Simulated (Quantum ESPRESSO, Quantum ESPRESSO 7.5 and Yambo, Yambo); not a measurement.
## Te2Mo (2H monolayer): G0W0 with Yambo, start to end

How does a plane-wave GW calculation on Te2Mo (2H monolayer) run from the first input to the gap?

Method: PBE and many-body steps on it, plane waves, in Quantum ESPRESSO 7.5 and Yambo 5.3.0.

**What was measured.**

- Gap 1.352 ± 0.003 eV: free-particle direct gap at K; magneto-absorption of Rydberg excitons; 4 K; monolayer (exfoliated monolayer encapsulated in hBN; kappa assumed 4.4) (“Revealing exciton masses and dielectric properties of monolayer semiconductors with high magnetic fields”, 2019, pmc:6744484).

- Gap 1.175 eV: optical gap, A:1s exciton energy at zero field; optical transmission; 4 K; monolayer (exfoliated monolayer encapsulated in hBN) (“Revealing exciton masses and dielectric properties of monolayer semiconductors with high magnetic fields”, 2019, pmc:6744484).

- Gap 1.9 eV: quasiparticle gap from dI/dV spectrum; scanning tunneling spectroscopy; 9 K; monolayer (MBE-grown monolayer on HOPG, 1H domain) on HOPG (“Electronic Janus lattice and kagome-like bands in coloring-triangular MoTe2 monolayers”, 2023, pmc:10562484).

- Gap 1.1 eV: direct optical gap (A exciton) from PL; photoluminescence; 300 K; monolayer (exfoliated monolayer on 90 nm SiO2/Si) on SiO2/Si (“Direct versus indirect band gap emission and exciton-exciton annihilation in atomically thin molybdenum ditelluride (MoTe2)”, 2016, arxiv:1602.03071).

## (1) The starting structure

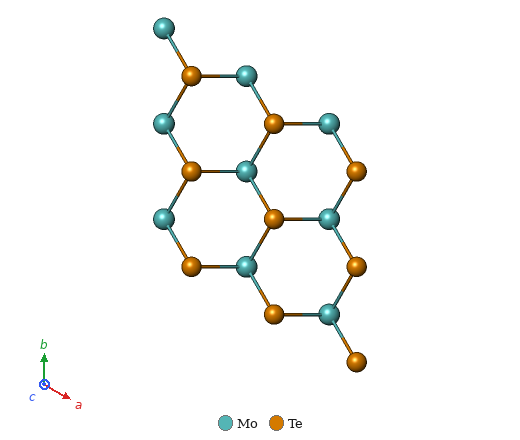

The cell as given, from above (molybdenum teal, tellurium orange). 3×3×1 cells are drawn.

The cell holds 3 atoms: 1 Mo and 2 Te. Cell: a = 3.560 Å, b = 3.560 Å, c = 17.000 Å, α = 90.0°, β = 90.0°, γ = 120.0°. Vacuum lies along c.

The structure was relaxed with PBE. The runs that relaxed it are not among those shown. Spin-orbit coupling is left out unless a step names it.

## (2) Ground state

This step: Quantum ESPRESSO 7.5; DFT, PBE, plane waves, norm-conserving pseudopotentials.

The ground-state density comes first.

File pw.in:

```
&control
  calculation = 'scf'
  prefix = 'x'
  outdir = 'o'
  pseudo_dir = 'pseudo'
/
&system
  ibrav = 0
  nat = 3
  ntyp = 2
  ecutwfc = 88.0
  nbnd = 36
  force_symmorphic = .true.
/
&electrons
  conv_thr = 1e-10
  electron_maxstep = 80
  mixing_beta = 0.5
/
ATOMIC_SPECIES
  Mo 95.95 Mo.upf
  Te 127.6 Te.upf
CELL_PARAMETERS angstrom
  3.5604221049 0.0000000003 0.0000000000
  -1.7802110527 3.0834159909 0.0000000000
  0.0000000000 0.0000000000 17.0000000000
ATOMIC_POSITIONS crystal
  Mo 0.3333333333 0.6666666667 0.5000000000
  Te 0.6666666667 0.3333333333 0.6064934401
  Te 0.6666666667 0.3333333333 0.3935065599
K_POINTS automatic
  12 12 1 0 0 0
```

Command:

```bash
> OMP_NUM_THREADS=1 mpirun -n 4 pw.x -nk 4 -in pw.in > pw.out
```

What it wrote:

```text
Program PWSCF v.7.5 starts

     This program is part of the open-source Quantum ESPRESSO suite
     for quantum simulation of materials; please cite
         "P. Giannozzi et al., J. Phys.:Condens. Matter 21 395502 (2009);
         "P. Giannozzi et al., J. Phys.:Condens. Matter 29 465901 (2017);
         "P. Giannozzi et al., J. Chem. Phys. 152 154105 (2020);
     in publications or presentations arising from this work. More details at
     Message from routine setup:
     using ibrav=0 with symmetry is DISCOURAGED, use correct ibrav instead

     G-vector sticks info

     bravais-lattice index     =            0
     lattice parameter (alat)  =       6.7282  a.u.
     unit-cell volume          =    1259.4448 (a.u.)^3
     number of atoms/cell      =            3
     number of atomic types    =            2
     number of electrons       =        62.00
     number of Kohn-Sham states=           36
     kinetic-energy cutoff     =      88.0000  Ry
     charge density cutoff     =     352.0000  Ry
     scf convergence threshold =      1.0E-10
     mixing beta               =       0.5000
     number of iterations used =            8  plain     mixing
     Exchange-correlation= PBE
                           (   1   4   3   4   0   0   0)

     celldm(1)=   6.728223  celldm(2)=   0.000000  celldm(3)=   0.000000
     celldm(4)=   0.000000  celldm(5)=   0.000000  celldm(6)=   0.000000

     crystal axes: (cart. coord. in units of alat)
               a(1) = (   1.000000   0.000000   0.000000 )
               a(2) = (  -0.500000   0.866025   0.000000 )
               a(3) = (   0.000000   0.000000   4.774715 )

     reciprocal axes: (cart. coord. in units 2 pi/alat)
               b(1) = (  1.000000  0.577350 -0.000000 )
               b(2) = ( -0.000000  1.154701  0.000000 )
               b(3) = (  0.000000 -0.000000  0.209437 )
     Pseudo is Norm-conserving + core correction, Zval = 14.0
     Generated using ONCVPSP code by D. R. Hamann
     Using radial grid of 1640 points,  6 beta functions with:
     Pseudo is Norm-conserving + core correction, Zval = 24.0
     Generated using ONCVPSP code by D. R. Hamann
     Using radial grid of 1294 points,  8 beta functions with:
     Mo               14.00    95.95000     Mo( 1.00)
     Te               24.00   127.60000     Te( 1.00)

     12 Sym. Ops. (no inversion) found

   Cartesian axes

     site n.     atom                  positions (alat units)
         1        Mo     tau(   1) = (  -0.0000000   0.5773503   2.3873574  )
         2        Te     tau(   2) = (   0.5000000   0.2886751   2.8958332  )
         3        Te     tau(   3) = (   0.5000000   0.2886751   1.8788816  )

     number of k points=    19
                       cart. coord. in units 2pi/alat
        k(    1) = (   0.0000000   0.0000000   0.0000000), wk =   0.0138889
        k(    2) = (  -0.0000000   0.0962250   0.0000000), wk =   0.0833333
        k(    3) = (  -0.0000000   0.1924501   0.0000000), wk =   0.0833333
        k(    4) = (  -0.0000000   0.2886751   0.0000000), wk =   0.0833333
        k(    5) = (  -0.0000000   0.3849002   0.0000000), wk =   0.0833333
        k(    6) = (  -0.0000000   0.4811252   0.0000000), wk =   0.0833333
        k(    7) = (   0.0000000  -0.5773503   0.0000000), wk =   0.0416667
        k(    8) = (   0.0833333   0.1443376   0.0000000), wk =   0.0833333
        k(    9) = (   0.0833333   0.2405626   0.0000000), wk =   0.1666667
        k(   10) = (   0.0833333   0.3367877   0.0000000), wk =   0.1666667
     [... 7 further rows ...]
        k(   18) = (   0.2500000   0.5292377   0.0000000), wk =   0.1666667
        k(   19) = (   0.3333333   0.5773503   0.0000000), wk =   0.0277778

     Dense  grid:   140345 G-vectors     FFT dimensions: (  45,  45, 192)

     Initial potential from superposition of free atoms

     starting charge      61.9982, renormalised to      62.0000
     Starting wfcs are   36 randomized atomic wfcs

     per-process dynamical memory:   144.1 Mb

     Self-consistent Calculation

     iteration #  1     ecut=    88.00 Ry     beta= 0.50

     Threshold (ethr) on eigenvalues was too large:
     Diagonalizing with lowered threshold

     total energy              =   -1262.54544282 Ry
     estimated scf accuracy    <       0.18696190 Ry

     iteration #  2     ecut=    88.00 Ry     beta= 0.50

     total energy              =   -1262.50536626 Ry
     estimated scf accuracy    <       0.53437876 Ry

     iteration #  3     ecut=    88.00 Ry     beta= 0.50

     total energy              =   -1262.59094978 Ry
     estimated scf accuracy    <       0.13032697 Ry

     iteration #  4     ecut=    88.00 Ry     beta= 0.50

     total energy              =   -1262.60238438 Ry
     estimated scf accuracy    <       0.00225035 Ry

     iteration #  5     ecut=    88.00 Ry     beta= 0.50

     total energy              =   -1262.60282276 Ry
     estimated scf accuracy    <       0.00057769 Ry

     iteration #  6     ecut=    88.00 Ry     beta= 0.50

     total energy              =   -1262.60283573 Ry
     estimated scf accuracy    <       0.00005510 Ry

     iteration #  7     ecut=    88.00 Ry     beta= 0.50

     total energy              =   -1262.60285078 Ry
     estimated scf accuracy    <       0.00001093 Ry

     iteration #  8     ecut=    88.00 Ry     beta= 0.50

     total energy              =   -1262.60285060 Ry
     estimated scf accuracy    <       0.00000181 Ry

     iteration #  9     ecut=    88.00 Ry     beta= 0.50

     total energy              =   -1262.60285126 Ry
     estimated scf accuracy    <       0.00000056 Ry

     iteration # 10     ecut=    88.00 Ry     beta= 0.50

     total energy              =   -1262.60285127 Ry
     estimated scf accuracy    <       0.00000009 Ry

     iteration # 11     ecut=    88.00 Ry     beta= 0.50

     total energy              =   -1262.60285129 Ry
     estimated scf accuracy    <          1.2E-09 Ry

     iteration # 12     ecut=    88.00 Ry     beta= 0.50

     total energy              =   -1262.60285129 Ry
     estimated scf accuracy    <          2.9E-10 Ry

     iteration # 13     ecut=    88.00 Ry     beta= 0.50

     End of self-consistent calculation

          k = 0.0000 0.0000 0.0000 ( 17477 PWs)   bands (ev):

  -156.5656-156.5656-106.6138-106.6138-106.6138-106.6138-106.5440-106.5440
   -58.1082 -33.9132 -33.9132 -33.9031 -33.9031 -33.8503 -33.8503 -33.8402
   -33.8402 -33.8281 -33.8198 -32.2483 -32.1233 -32.1233  -9.9051  -8.9848
    -2.2916   0.9034   0.9773   0.9773   1.7380   1.7380   2.1615   5.6279
     5.6279   5.8920   5.8920   6.7213

          k =-0.0000 0.0962 0.0000 ( 17489 PWs)   bands (ev):

  -156.5656-156.5656-106.6139-106.6139-106.6138-106.6138-106.5440-106.5440
   -58.1077 -33.9127 -33.9121 -33.9039 -33.9020 -33.8508 -33.8505 -33.8418
   -33.8404 -33.8276 -33.8192 -32.2442 -32.1316 -32.1249  -9.8124  -8.9201
    -2.1887   0.7195   0.7660   1.0537   1.6133   1.8242   2.1519   5.2433
     5.3552   5.6924   5.7087   6.8881

          k =-0.0000 0.1925 0.0000 ( 17487 PWs)   bands (ev):

  -156.5656-156.5656-106.6139-106.6139-106.6139-106.6139-106.5440-106.5440
   -58.1063 -33.9107 -33.9082 -33.9066 -33.8989 -33.8522 -33.8514 -33.8462
   -33.8406 -33.8260 -33.8175 -32.2332 -32.1541 -32.1290  -9.5434  -8.7328
    -1.9040   0.1988   0.3140   1.2697   1.3069   1.7838   2.0692   4.5420
     4.7506   5.2299   5.8856   7.2040

          k =-0.0000 0.2887 0.0000 ( 17539 PWs)   bands (ev):

     [... further k-points ...]

     highest occupied, lowest unoccupied level (ev):     2.6091    3.6787

!    total energy              =   -1262.60285129 Ry
     estimated scf accuracy    <          1.7E-12 Ry

     The total energy is the sum of the following terms:
     one-electron contribution =   -3694.92976442 Ry
     hartree contribution      =    1809.25375782 Ry
     xc contribution           =    -165.31563230 Ry
     ewald contribution        =     788.38878760 Ry

     convergence has been achieved in  13 iterations

     XML data file, charge density, pseudopotentials, collected wavefunctions

=------------------------------------------------------------------------------=
   JOB DONE.
=------------------------------------------------------------------------------=
```

Wall time 98 s (4 MPI ranks of Arm Neoverse V1, shared host); peak memory 0.88 GiB.

Numbers from this step:

| Property | Result |
| --- | --- |
| total energy | -17178.5869 eV |
| gap | 1.070 eV |
| k of the valence top | 0.3333, 0.3333, 0 |
| k of the conduction bottom | 0.3333, 0.3333, 0 |
| least direct gap | 1.070 eV |

The gap is direct, at (0.333, 0.333, 0.000).

## (3) Bands along the symmetry lines

The cheap functional maps the bands first; the places of the edges decide which points the dearer methods must see.

File pw.in:

```
&control
  calculation = 'bands'
  prefix = 'x'
  outdir = 'o'
  pseudo_dir = 'pseudo'
/
&system
  ibrav = 0
  nat = 3
  ntyp = 2
  ecutwfc = 88.0
  nbnd = 37
  force_symmorphic = .true.
/
&electrons
  conv_thr = 1e-9
  electron_maxstep = 80
  diago_full_acc = .true.
  diago_thr_init = 5e-6
/
ATOMIC_SPECIES
  Mo 95.95 Mo.upf
  Te 127.6 Te.upf
CELL_PARAMETERS angstrom
  3.5604221049 0.0000000003 0.0000000000
  -1.7802110527 3.0834159909 0.0000000000
  0.0000000000 0.0000000000 17.0000000000
ATOMIC_POSITIONS crystal
  Mo 0.3333333333 0.6666666667 0.5000000000
  Te 0.6666666667 0.3333333333 0.6064934401
  Te 0.6666666667 0.3333333333 0.3935065599
K_POINTS crystal
  25
  0.00000000 0.00000000 0.00000000 1
  0.06250000 0.00000000 0.00000000 1
  0.12500000 0.00000000 0.00000000 1
  0.18750000 0.00000000 0.00000000 1
  0.25000000 0.00000000 0.00000000 1
  0.31250000 0.00000000 0.00000000 1
  0.37500000 0.00000000 0.00000000 1
  0.43750000 0.00000000 0.00000000 1
  0.50000000 0.00000000 0.00000000 1
  0.47916667 0.04166667 0.00000000 1
  0.45833333 0.08333333 0.00000000 1
  0.43750000 0.12500000 0.00000000 1
  0.41666666 0.16666666 0.00000000 1
  0.39583333 0.20833333 0.00000000 1
  0.37500000 0.25000000 0.00000000 1
  0.35416666 0.29166666 0.00000000 1
  0.33333333 0.33333333 0.00000000 1
  0.29166666 0.29166666 0.00000000 1
  0.25000000 0.25000000 0.00000000 1
  0.20833333 0.20833333 0.00000000 1
  0.16666666 0.16666666 0.00000000 1
  0.12500000 0.12500000 0.00000000 1
  0.08333333 0.08333333 0.00000000 1
  0.04166667 0.04166667 0.00000000 1
  0.00000000 0.00000000 0.00000000 1
```

What it wrote:

```text
[banner, memory and clock lines left out]
Program PWSCF v.7.5 starts

     Atomic positions and unit cell read from directory:
     o/x.save/

     Message from routine setup:
     using ibrav=0 with symmetry is DISCOURAGED, use correct ibrav instead

     G-vector sticks info

     bravais-lattice index     =            0
     lattice parameter (alat)  =       6.7282  a.u.
     unit-cell volume          =    1259.4448 (a.u.)^3
     number of atoms/cell      =            3
     number of atomic types    =            2
     number of electrons       =        62.00
     number of Kohn-Sham states=           37
     kinetic-energy cutoff     =      88.0000  Ry
     charge density cutoff     =     352.0000  Ry
     Exchange-correlation= PBE
                           (   1   4   3   4   0   0   0)

     celldm(1)=   6.728223  celldm(2)=   0.000000  celldm(3)=   0.000000
     celldm(4)=   0.000000  celldm(5)=   0.000000  celldm(6)=   0.000000

     crystal axes: (cart. coord. in units of alat)
               a(1) = (   1.000000   0.000000   0.000000 )
               a(2) = (  -0.500000   0.866025   0.000000 )
               a(3) = (   0.000000   0.000000   4.774715 )

     reciprocal axes: (cart. coord. in units 2 pi/alat)
               b(1) = (  1.000000  0.577350 -0.000000 )
               b(2) = ( -0.000000  1.154701  0.000000 )
               b(3) = (  0.000000 -0.000000  0.209437 )
     Pseudo is Norm-conserving + core correction, Zval = 14.0
     Generated using ONCVPSP code by D. R. Hamann
     Using radial grid of 1640 points,  6 beta functions with:
     Pseudo is Norm-conserving + core correction, Zval = 24.0
     Generated using ONCVPSP code by D. R. Hamann
     Using radial grid of 1294 points,  8 beta functions with:
     Mo               14.00    95.95000     Mo( 1.00)
     Te               24.00   127.60000     Te( 1.00)

     12 Sym. Ops. (no inversion) found

   Cartesian axes

     site n.     atom                  positions (alat units)
         1        Mo     tau(   1) = (  -0.0000000   0.5773503   2.3873574  )
         2        Te     tau(   2) = (   0.5000000   0.2886751   2.8958332  )
         3        Te     tau(   3) = (   0.5000000   0.2886751   1.8788816  )

     number of k points=    25
                       cart. coord. in units 2pi/alat
        k(    1) = (   0.0000000   0.0000000   0.0000000), wk =   0.0800000
        k(    2) = (   0.0625000   0.0360844   0.0000000), wk =   0.0800000
        k(    3) = (   0.1250000   0.0721688   0.0000000), wk =   0.0800000
[...]
[... 13 further rows ...]
        k(   24) = (   0.0416667   0.0721688   0.0000000), wk =   0.0800000
        k(   25) = (   0.0000000   0.0000000   0.0000000), wk =   0.0800000

     Dense  grid:   140345 G-vectors     FFT dimensions: (  45,  45, 192)

     The potential is recalculated from file :
     o/x.save/charge-density

     Starting wfcs are   36 randomized atomic wfcs +    1 random wfcs

     Band Structure Calculation

     End of band structure calculation

          k = 0.0000 0.0000 0.0000 ( 17477 PWs)   bands (ev):

  -156.5656-156.5656-106.6138-106.6138-106.6138-106.6138-106.5440-106.5440
   -58.1082 -33.9132 -33.9132 -33.9031 -33.9031 -33.8503 -33.8503 -33.8402
   -33.8402 -33.8281 -33.8198 -32.2483 -32.1233 -32.1233  -9.9051  -8.9848
    -2.2916   0.9034   0.9774   0.9774   1.7380   1.7380   2.1615   5.6279
     5.6279   5.8920   5.8920   6.7213   7.2546

          k = 0.0625 0.0361 0.0000 ( 17497 PWs)   bands (ev):

  -156.5656-156.5656-106.6139-106.6139-106.6139-106.6138-106.5440-106.5440
[...]
5.5565   5.6750   5.7761   6.8279   7.3212

          k = 0.1250 0.0722 0.0000 ( 17499 PWs)   bands (ev):

  -156.5656-156.5656-106.6139-106.6139-106.6139-106.6139-106.5440-106.5440
[...]
4.9486   5.4790   5.7926   7.0300   7.5125

[...]
k = 0.0417 0.0722 0.0000 ( 17494 PWs)   bands (ev):

  -156.5656-156.5656-106.6139-106.6139-106.6139-106.6138-106.5440-106.5440
[...]
5.4704   5.6897   5.7330   6.8556   7.3431

          k = 0.0000 0.0000 0.0000 ( 17477 PWs)   bands (ev):

  -156.5656-156.5656-106.6138-106.6138-106.6138-106.6138-106.5440-106.5440
[...]
-33.8402 -33.8281 -33.8198 -32.2483 -32.1233 -32.1233  -9.9051  -8.9848
    -2.2916   0.9034   0.9774   0.9774   1.7380   1.7380   2.1615   5.6279
     5.6279   5.8920   5.8920   6.7213   8.1544

     XML data file, pseudopotentials, collected wavefunctions
```

Elapsed: 22 s, on 4 MPI ranks; peak memory 0.62 GiB; 88 s of CPU time.

Numbers from this step:

- gap: 1.070 eV
- k of the valence top: 0.3333, 0.3333, 0
- k of the conduction bottom: 0.3333, 0.3333, 0
- least direct gap: 1.070 eV

The gap is 1.070 eV, as in the run before at this level.

The electronic bands at the labelled points (eV, zero at the top of the highest filled band):

| point | band 28 | band 29 | band 30 | band 31 | band 32 | band 33 | band 34 | band 35 |
| --- | --- | --- | --- | --- | --- | --- | --- | --- |
| Γ | -1.63 | -0.87 | -0.87 | -0.45 | 3.02 | 3.02 | 3.28 | 3.28 |
| M | -2.26 | -1.62 | -0.73 | -0.33 | 1.38 | 1.71 | 3.25 | 3.61 |
| K | -2.91 | -2.90 | -1.73 | 0.00 | 1.07 | 1.87 | 2.48 | 3.97 |
| Γ | -1.63 | -0.87 | -0.87 | -0.45 | 3.02 | 3.02 | 3.28 | 3.28 |

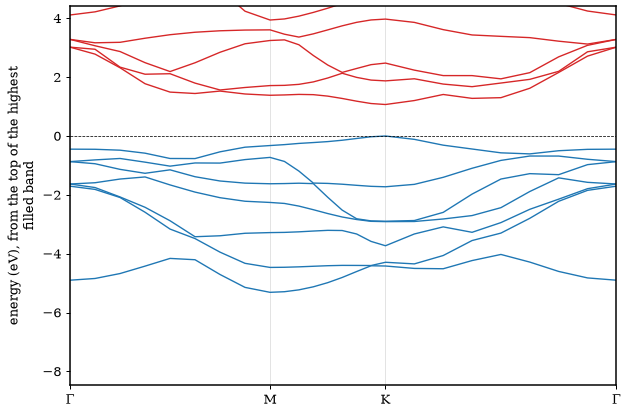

Electronic bands along the path; lines of filled and empty bands in two colours.

(Part 1 of 3 ends here.)

[Paths, hosts, dates, memory and timing lines, banners, echoed tables and standing remarks are left out of the program output.]

[Logs are printed without paths, hosts, clocks, repeated set-up lines and the standing remarks that a program may print on its own settings, such as how far it seeks lower states.]

[Runs of the session that timed out or met a known fault of the program may be left out.]

[Hosts, paths, dates, database ids (printed as entryN), source tags and the programs' standing remarks are cut or masked in the printed files.]
